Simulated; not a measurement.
# Magnetic order in a calculation of KRuF₆

KRuF₆ in the trigonal space group R3̄m. Collinear spins, PBEsol. Red arrows stand for moments up, blue ones for moments down; the arrows' direction in space is only a way to draw them. Other atoms are drawn small. Thin lines mark a cell that repeats in the calculation.

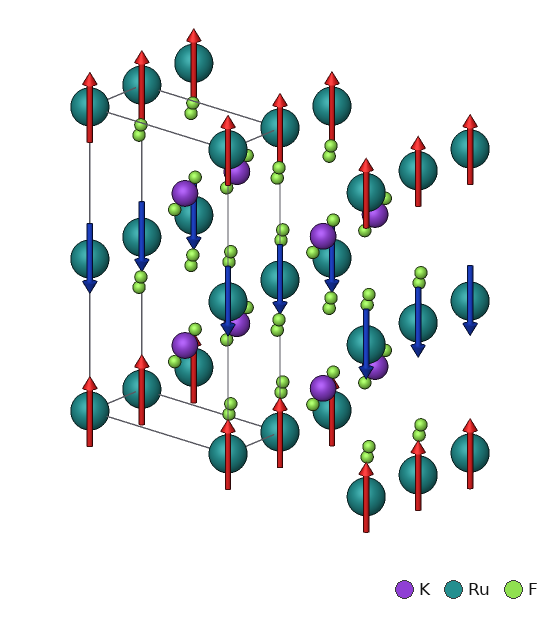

The Ru atoms carry 1.52 μB each, as the program attributes them to the atoms. Weaker moments, up to 0.13 μB on F, have no arrow. Counted once each, as many moments point up as down, so the order is antiferromagnetic; the picture shows some atoms more than once. Seen from any one Ru atom, of the 6 Ru at 4.96 Å, 4 are parallel and 2 antiparallel; of the 6 Ru at 6.51 Å, 2 are parallel and 4 antiparallel. Without a Hubbard U, PBEsol tends to make the moments of such a compound too small and may leave it a metal where the real one insulates. Whether this order is the lowest in energy takes runs of other orders to tell.

The run (SCF, PBEsol, spin-polarised, KRuF6, 16 atoms, k-mesh 6×6×3, cutoff 420 eV) took 13 s on 4 threads of AMD EPYC 9R14 (Zen 4), shared host.
